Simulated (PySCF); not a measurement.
**SiCl$_{3}$F: property calculation (part 1 of 2)**

SiCl$_{3}$F, computed with B97M-D3(BJ)/cc-pVQZ, RKS (PySCF 2.14.0).

The geometry was optimised with B3LYP5/LANL2DZ.

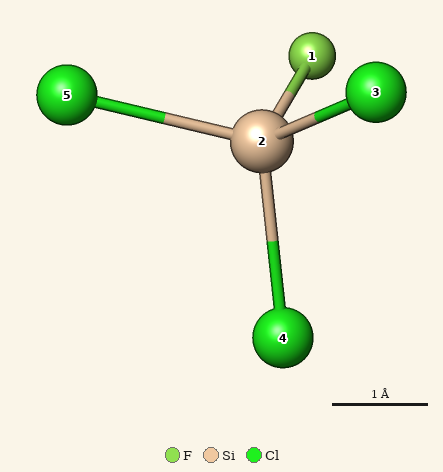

The structure (ball-and-stick view, seen at a tilt; atoms are numbered from 1 in the order of the input).

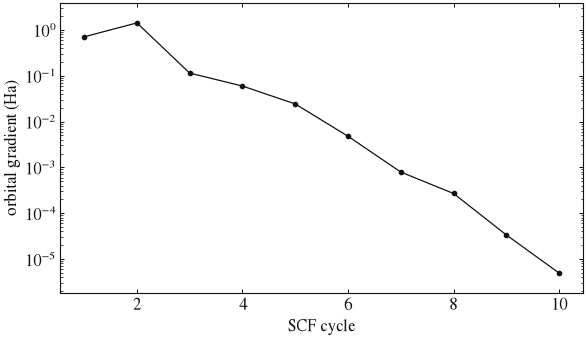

Convergence of the self-consistent field: orbital gradient against the SCF cycle. The residual comes down, with one marked jump up, by a factor of about 2, at step 2.

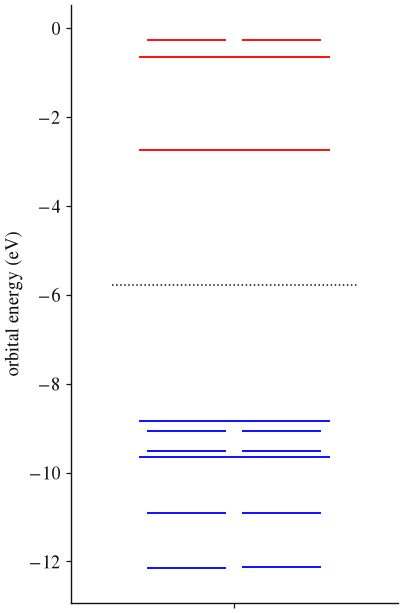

Orbital energies near the frontier; the dotted line parts filled from empty levels, and levels within 0.02 eV of each other stand side by side. Highest filled −8.84 eV, lowest empty −2.74 eV, 6.10 eV apart.

These pictures come from the run below.

## Input (job.py)
```python
import numpy
from pyscf import gto, scf, dft, lo

molecule = gto.M(
    atom=[
    ('F', (0.867009, -0.965533, 1.154659)),
    ('Si', (-0.008614, -0.058071, 0.061094)),
    ('Cl', (-1.769208, 0.642739, 1.047888)),
    ('Cl', (-0.508727, -1.319297, -1.589391)),
    ('Cl', (1.216195, 1.575194, -0.568921)),
],
    verbose=4,
    spin=0,
    max_memory=1860,
    basis='cc-pvqz',
)

myscf = dft.RKS(molecule, xc='b97m-d3bj')
myscf = myscf.density_fit(auxbasis='def2-universal-jkfit')
myscf.kernel()

e_tot = myscf.e_tot
print(f'total energy: {e_tot:.8f} hartree')
myscf.analyze()
quad = myscf.quad_moment()
occ = myscf.mo_coeff[:, myscf.mo_occ > 0]
iaos = lo.vec_lowdin(lo.iao.iao(molecule, occ), myscf.get_ovlp())
c = iaos.T @ myscf.get_ovlp() @ occ
pop_iao, q_iao = scf.hf.mulliken_pop(lo.iao.reference_mol(molecule), (c * myscf.mo_occ[myscf.mo_occ > 0]) @ c.T, numpy.eye(c.shape[0]), verbose=0)
print('IAO charges', numpy.round(q_iao, 4))
```

Launch command:
```bash
OMP_NUM_THREADS=1 python job.py
```

## Output
```
PySCF version 2.14.0

[INPUT] num. atoms = 5
[INPUT] num. electrons = 74
[INPUT] charge = 0
[INPUT] spin (= nelec alpha-beta = 2S) = 0
[INPUT] symmetry False subgroup None
[INPUT] Mole.unit = angstrom
[INPUT] Symbol           X                Y                Z      unit          X                Y                Z       unit  Magmom
[INPUT]  1 F      0.867009000000  -0.965533000000   1.154659000000 AA    1.638409557533  -1.824592934230   2.181989277264 Bohr   0.0
[INPUT]  2 Si    -0.008614000000  -0.058071000000   0.061094000000 AA   -0.016278100837  -0.109738285780   0.115450927854 Bohr   0.0
[INPUT]  3 Cl    -1.769208000000   0.642739000000   1.047888000000 AA   -3.343318577390   1.214600679577   1.980221329218 Bohr   0.0
[INPUT]  4 Cl    -0.508727000000  -1.319297000000  -1.589391000000 AA   -0.961354702172  -2.493110006960  -3.003513694849 Bohr   0.0
[INPUT]  5 Cl     1.216195000000   1.575194000000  -0.568921000000 AA    2.298275464065   2.976685253058  -1.075104876514 Bohr   0.0

nuclear repulsion = 425.715104403781
number of shells = 70
number of NR pGTOs = 416
number of NR cGTOs = 291
basis = cc-pvqz
ecp = {}

******** <class 'pyscf.df.df_jk.DFRKS'> ********
method = DFRKS
initial guess = minao
damping factor = 0
level_shift factor = 0
DIIS = <class 'pyscf.scf.diis.CDIIS'>
diis_start_cycle = 1
diis_space = 8
diis_damp = 0
SCF conv_tol = 1e-09
SCF conv_tol_grad = None
SCF max_cycles = 50
direct_scf = False
XC library pyscf.dft.libxc version 7.0.0
    S. Lehtola, C. Steigemann, M. J.T. Oliveira, and M. A.L. Marques.,  SoftwareX 7, 1–5 (2018)
XC functionals = b97m-d3bj
radial grids:
    Treutler-Ahlrichs [JCP 102, 346 (1995); DOI:10.1063/1.469408] (M4) radial grids

becke partition: Becke, JCP 88, 2547 (1988); DOI:10.1063/1.454033
pruning grids: <function nwchem_prune>
grids dens level: 3
symmetrized grids: False
atomic radii adjust function: <function treutler_atomic_radii_adjust>
small_rho_cutoff = 0
Set gradient conv threshold to 3.16228e-05
Initial guess from minao.
tot grids = 90088
Calc dispersion correction with DFTD3.
Parameters: xc=b97m, version=d3bj, atm=False
init E= -1770.37917133959
  HOMO = -0.352914267298009  LUMO = -0.105690522948755  gap/eV = 6.72730
cycle= 1 E= -1770.0553608486  delta_E= 0.324  |g|= 0.705  |ddm|= 2.21
  HOMO = -0.299930450308899  LUMO = -0.12302139770177  gap/eV = 4.81394
cycle= 2 E= -1769.7812542726  delta_E= 0.274  |g|= 1.42  |ddm|= 1.19
  HOMO = -0.312792496291915  LUMO = -0.0953396428873674  gap/eV = 5.91719
cycle= 3 E= -1770.15252640316  delta_E= -0.371  |g|= 0.114  |ddm|= 0.708
  HOMO = -0.328622949373243  LUMO = -0.101505052253934  gap/eV = 6.18019
cycle= 4 E= -1770.15476226061  delta_E= -0.00224  |g|= 0.0595  |ddm|= 0.127
  HOMO = -0.326102240954121  LUMO = -0.102540659124607  gap/eV = 6.08342
cycle= 5 E= -1770.15535559709  delta_E= -0.000593  |g|= 0.0242  |ddm|= 0.0487
  HOMO = -0.324964091859615  LUMO = -0.100245601395876  gap/eV = 6.11490
cycle= 6 E= -1770.15550375233  delta_E= -0.000148  |g|= 0.00477  |ddm|= 0.018
  HOMO = -0.325039080088557  LUMO = -0.100559638920963  gap/eV = 6.10840
cycle= 7 E= -1770.15550937396  delta_E= -5.62e-06  |g|= 0.00079  |ddm|= 0.00375
  HOMO = -0.325024910392567  LUMO = -0.100534977932291  gap/eV = 6.10868
cycle= 8 E= -1770.15550950803  delta_E= -1.34e-07  |g|= 0.000269  |ddm|= 0.000572
  HOMO = -0.325023444663091  LUMO = -0.100531385736112  gap/eV = 6.10874
cycle= 9 E= -1770.15550952594  delta_E= -1.79e-08  |g|= 3.35e-05  |ddm|= 0.000166
  HOMO = -0.325027050741809  LUMO = -0.100535175974315  gap/eV = 6.10874
cycle= 10 E= -1770.15550952616  delta_E= -2.24e-10  |g|= 4.93e-06  |ddm|= 3.48e-05
  HOMO = -0.325025828087528  LUMO = -0.100534110139051  gap/eV = 6.10873
Extra cycle  E= -1770.15550952615  delta_E= 1.05e-11  |g|= 7.18e-06  |ddm|= 8.33e-06
converged SCF energy = -1770.15550952615
total energy: -1770.15550953 hartree
**** SCF Summaries ****
Total Energy =                       -1770.155509526153992
Nuclear Repulsion Energy =             425.715104403781424
One-electron Energy =                -3295.083576915048980
Two-electron Energy =                 1099.241429414610820
Two-electron Coulomb Energy =         1215.309586912696432
DFT Exchange-Correlation Energy =     -116.068157498085526
HOMO-LUMO gap [eV] =                     6.108730795388971
Empirical Dispersion Energy =           -0.028466429497592
**** MO energy ****
MO #1   energy= -101.703452062044  occ= 2
MO #2   energy= -101.70344385702   occ= 2
MO #3   energy= -101.703423495086  occ= 2
MO #4   energy= -66.3991293268362  occ= 2
MO #5   energy= -24.7417933991112  occ= 2
MO #6   energy= -9.53546205853371  occ= 2
MO #7   energy= -9.535453655856    occ= 2
MO #8   energy= -9.53543220693713  occ= 2
MO #9   energy= -7.19826095923846  occ= 2
MO #10  energy= -7.19824179415439  occ= 2
MO #11  energy= -7.19822085438134  occ= 2
MO #12  energy= -7.19165476598367  occ= 2
MO #13  energy= -7.19165313304402  occ= 2
MO #14  energy= -7.19163023070121  occ= 2
MO #15  energy= -7.19162241117186  occ= 2
MO #16  energy= -7.1916173321548   occ= 2
MO #17  energy= -7.19159732249468  occ= 2
MO #18  energy= -5.47620129966258  occ= 2
MO #19  energy= -3.75190369911466  occ= 2
MO #20  energy= -3.75190327287317  occ= 2
MO #21  energy= -3.75157185320641  occ= 2
MO #22  energy= -1.21334431301839  occ= 2
MO #23  energy= -0.850790798557403 occ= 2
MO #24  energy= -0.828193591304863 occ= 2
MO #25  energy= -0.828171227819883 occ= 2
MO #26  energy= -0.548432240237283 occ= 2
MO #27  energy= -0.46458247312376  occ= 2
MO #28  energy= -0.446018874196057 occ= 2
MO #29  energy= -0.446002994505127 occ= 2
MO #30  energy= -0.401295222535716 occ= 2
MO #31  energy= -0.401276592623947 occ= 2
MO #32  energy= -0.354479746049276 occ= 2
MO #33  energy= -0.350048829611406 occ= 2
MO #34  energy= -0.350045325189131 occ= 2
MO #35  energy= -0.332907071271165 occ= 2
MO #36  energy= -0.332890790337311 occ= 2
MO #37  energy= -0.325025828087528 occ= 2
MO #38  energy= -0.100534110139051 occ= 0
MO #39  energy= -0.0236650412182515 occ= 0
MO #40  energy= -0.0100381623847524 occ= 0
MO #41  energy= -0.00999715373790298 occ= 0
MO #42  energy= 0.0437613347170595 occ= 0
MO #43  energy= 0.0775808817336983 occ= 0
MO #44  energy= 0.0775836147188846 occ= 0
MO #45  energy= 0.111919928012315  occ= 0
MO #46  energy= 0.132354398873866  occ= 0
MO #47  energy= 0.132359648279762  occ= 0
MO #48  energy= 0.14759622846614   occ= 0
MO #49  energy= 0.147603532618293  occ= 0
MO #50  energy= 0.170135655321333  occ= 0
MO #51  energy= 0.205229073846153  occ= 0
MO #52  energy= 0.205230478583242  occ= 0
MO #53  energy= 0.207674917106216  occ= 0
MO #54  energy= 0.240562615653491  occ= 0
MO #55  energy= 0.240578291558027  occ= 0
MO #56  energy= 0.242475626356185  occ= 0
MO #57  energy= 0.255216188403688  occ= 0
MO #58  energy= 0.25523505856235   occ= 0
MO #59  energy= 0.275698117236356  occ= 0
MO #60  energy= 0.314193845260855  occ= 0
MO #61  energy= 0.321384027719615  occ= 0
MO #62  energy= 0.321416055647041  occ= 0
MO #63  energy= 0.379691485919312  occ= 0
MO #64  energy= 0.379706006596223  occ= 0
MO #65  energy= 0.390377972851696  occ= 0
MO #66  energy= 0.423756261672986  occ= 0
MO #67  energy= 0.442330859251382  occ= 0
MO #68  energy= 0.442383490950168  occ= 0
MO #69  energy= 0.470349080727476  occ= 0
MO #70  energy= 0.470394805084818  occ= 0
MO #71  energy= 0.484302527890084  occ= 0
MO #72  energy= 0.540694225812202  occ= 0
MO #73  energy= 0.55763337174113   occ= 0
MO #74  energy= 0.55764048065922   occ= 0
MO #75  energy= 0.575530478230231  occ= 0
MO #76  energy= 0.606967451733934  occ= 0
MO #77  energy= 0.616965070490245  occ= 0
MO #78  energy= 0.616975118925548  occ= 0
MO #79  energy= 0.618585327896648  occ= 0
MO #80  energy= 0.618586957782094  occ= 0
MO #81  energy= 0.729523804163612  occ= 0
MO #82  energy= 0.765798165266187  occ= 0
MO #83  energy= 0.765823071182304  occ= 0
MO #84  energy= 0.781495680532132  occ= 0
MO #85  energy= 0.80401719433479   occ= 0
MO #86  energy= 0.824873056381498  occ= 0
MO #87  energy= 0.824888860673798  occ= 0
MO #88  energy= 0.850696144019109  occ= 0
MO #89  energy= 0.850712288818081  occ= 0
MO #90  energy= 0.879857762948221  occ= 0
MO #91  energy= 0.879908725568218  occ= 0
MO #92  energy= 0.942296620983981  occ= 0
MO #93  energy= 1.01117921149211   occ= 0
MO #94  energy= 1.01122047923207   occ= 0
MO #95  energy= 1.02675498279894   occ= 0
MO #96  energy= 1.13935576062447   occ= 0
MO #97  energy= 1.24268633420635   occ= 0
MO #98  energy= 1.24627840761721   occ= 0
MO #99  energy= 1.25750753666387   occ= 0
MO #100 energy= 1.25751685963664   occ= 0
MO #101 energy= 1.27991050712156   occ= 0
MO #102 energy= 1.27993020153039   occ= 0
MO #103 energy= 1.29423766189596   occ= 0
MO #104 energy= 1.29705435476561   occ= 0
MO #105 energy= 1.30652842653255   occ= 0
MO #106 energy= 1.30653224749357   occ= 0
MO #107 energy= 1.3303521735805    occ= 0
MO #108 energy= 1.33037231998137   occ= 0
MO #109 energy= 1.34041092878395   occ= 0
MO #110 energy= 1.34044522792368   occ= 0
MO #111 energy= 1.34999482677525   occ= 0
MO #112 energy= 1.35538535776796   occ= 0
MO #113 energy= 1.35542331653204   occ= 0
MO #114 energy= 1.35924917447865   occ= 0
MO #115 energy= 1.36508638761941   occ= 0
MO #116 energy= 1.36512033143723   occ= 0
MO #117 energy= 1.40527363725005   occ= 0
MO #118 energy= 1.40533010821629   occ= 0
MO #119 energy= 1.42547367027631   occ= 0
MO #120 energy= 1.43132158824921   occ= 0
MO #121 energy= 1.45645853060773   occ= 0
MO #122 energy= 1.45650261823142   occ= 0
MO #123 energy= 1.46528529919116   occ= 0
MO #124 energy= 1.52929130405646   occ= 0
MO #125 energy= 1.52930469465379   occ= 0
MO #126 energy= 1.53487244052405   occ= 0
MO #127 energy= 1.55972148401765   occ= 0
MO #128 energy= 1.55973001686024   occ= 0
MO #129 energy= 1.59958979668638   occ= 0
MO #130 energy= 1.63616607500098   occ= 0
MO #131 energy= 1.63619464202609   occ= 0
MO #132 energy= 1.71124996199116   occ= 0
MO #133 energy= 1.71548419677732   occ= 0
MO #134 energy= 1.71556245707327   occ= 0
MO #135 energy= 1.77008614493332   occ= 0
MO #136 energy= 1.83455840073039   occ= 0
MO #137 energy= 1.83490108558576   occ= 0
MO #138 energy= 1.83499436731364   occ= 0
MO #139 energy= 1.86645802595181   occ= 0
MO #140 energy= 1.92263180049408   occ= 0
MO #141 energy= 1.92265632678836   occ= 0
MO #142 energy= 1.97270066868303   occ= 0
MO #143 energy= 1.97270969980154   occ= 0
MO #144 energy= 1.98672796791891   occ= 0
MO #145 energy= 2.04372496387079   occ= 0
MO #146 energy= 2.11030768162152   occ= 0
MO #147 energy= 2.1103341678077    occ= 0
MO #148 energy= 2.18226718996733   occ= 0
MO #149 energy= 2.18230288048625   occ= 0
MO #150 energy= 2.20923362527225   occ= 0
MO #151 energy= 2.27084763764364   occ= 0
MO #152 energy= 2.27089241324093   occ= 0
MO #153 energy= 2.31579358888739   occ= 0
MO #154 energy= 2.31588407229518   occ= 0
MO #155 energy= 2.31888289297167   occ= 0
MO #156 energy= 2.34666328639855   occ= 0
MO #157 energy= 2.38579285342822   occ= 0
MO #158 energy= 2.38586176244628   occ= 0
MO #159 energy= 2.55693590233671   occ= 0
MO #160 energy= 2.57432686008575   occ= 0
MO #161 energy= 2.57434802546542   occ= 0
MO #162 energy= 2.63259034582326   occ= 0
MO #163 energy= 2.63263042776273   occ= 0
MO #164 energy= 2.64412398748868   occ= 0
MO #165 energy= 2.66098746782274   occ= 0
MO #166 energy= 2.70702103587457   occ= 0
MO #167 energy= 2.70949470580261   occ= 0
MO #168 energy= 2.70950017807863   occ= 0
MO #169 energy= 2.9883611641997    occ= 0
MO #170 energy= 2.98839563538139   occ= 0
MO #171 energy= 3.04049094685976   occ= 0
MO #172 energy= 3.34116250176617   occ= 0
MO #173 energy= 3.34130500561957   occ= 0
MO #174 energy= 3.58286327957921   occ= 0
MO #175 energy= 3.73836887420243   occ= 0
MO #176 energy= 3.74622682682601   occ= 0
MO #177 energy= 3.74625581091149   occ= 0
MO #178 energy= 3.7528257568297    occ= 0
MO #179 energy= 3.75289425905122   occ= 0
MO #180 energy= 3.75347249895767   occ= 0
MO #181 energy= 3.75367759084342   occ= 0
MO #182 energy= 3.75431052929871   occ= 0
MO #183 energy= 3.75436141899236   occ= 0
MO #184 energy= 3.75645954102792   occ= 0
MO #185 energy= 3.75649431112921   occ= 0
MO #186 energy= 3.78226454979203   occ= 0
MO #187 energy= 3.80539452069349   occ= 0
MO #188 energy= 3.80543245928495   occ= 0
MO #189 energy= 3.81715679855849   occ= 0
MO #190 energy= 3.82197785445586   occ= 0
MO #191 energy= 3.84618714252647   occ= 0
MO #192 energy= 3.84624342687991   occ= 0
MO #193 energy= 3.87676049808914   occ= 0
MO #194 energy= 3.88236235240439   occ= 0
MO #195 energy= 3.88237002403793   occ= 0
MO #196 energy= 3.89083780394935   occ= 0
MO #197 energy= 3.89421227555765   occ= 0
MO #198 energy= 3.89425040200133   occ= 0
MO #199 energy= 3.89973728219501   occ= 0
MO #200 energy= 3.90891211018804   occ= 0
MO #201 energy= 3.90891713008189   occ= 0
MO #202 energy= 3.91563325502928   occ= 0
MO #203 energy= 3.91884855933288   occ= 0
MO #204 energy= 3.91887609008312   occ= 0
MO #205 energy= 3.93598635722277   occ= 0
MO #206 energy= 3.93600739945556   occ= 0
MO #207 energy= 3.95444919698478   occ= 0
MO #208 energy= 4.03126809063752   occ= 0
MO #209 energy= 4.03128440445648   occ= 0
```

Timing: the PySCF run behind this (5 atoms in its input) took 1.8 min of wall time on one thread of Arm Neoverse V2. The host was shared with other jobs.
